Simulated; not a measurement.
# Which line is the isotropic one? ²³Na in NaCoF₃

NaCoF₃ (space group Cmcm, No. 63). Each Co ion has spin 3/2; the little of its spin density that sits at the other nuclei shifts their NMR lines. That density was computed with PBEsol (U = 3.3 eV on Co), relaxed atoms and all moments parallel, and scaled down to the polarisation that a field gives above the ordering temperature, as S(S + 1)/(T − θ), with θ set to zero, which leaves the size of the shifts rough. The spread of the sidebands comes from the dipole fields of the ions. The spectra are drawn for 7.05 T (79.4 MHz) and 320 K, with lines of a set width; real ones are often much broader and then run together.

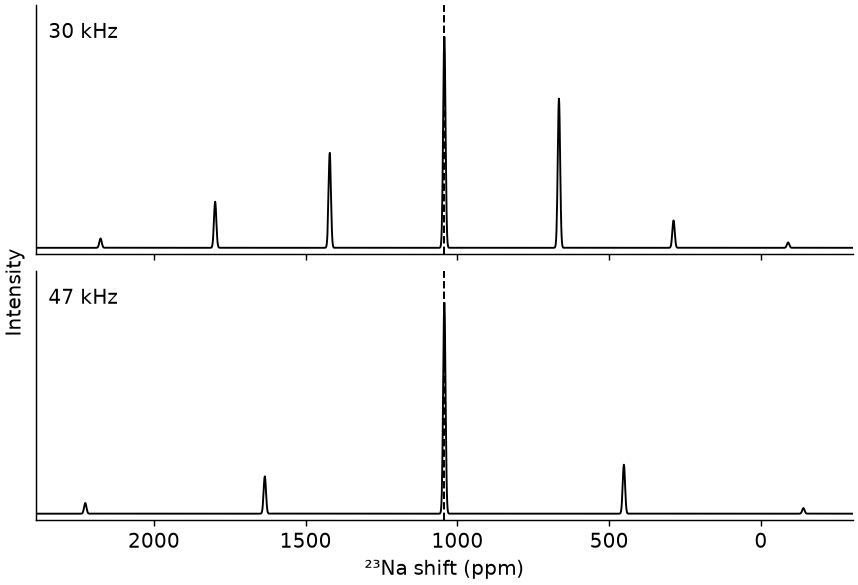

The isotropic line stands at 1043 ppm (dashed) in both spectra. All others are sidebands, 378 ppm apart at 30 kHz and 592 ppm at 47 kHz, so they move when the rate changes and give themselves away. Faster spinning also leaves fewer of them. Orbital shifts and those from an anisotropic g aren't included. The moment is taken as spin alone, though Co in this state can carry an orbital part. Quadrupolar couplings are left out too. The structure is taken as given: this run doesn't tell whether it is the form that the compound takes at room conditions.

The run (SCF and fields at the nuclei, PBEsol+U, spin-polarised, NaCoF3, 10 atoms, k-mesh 7×7×3, cutoff 420 eV) took 11 s on 4 threads of Arm Neoverse V2, shared host.
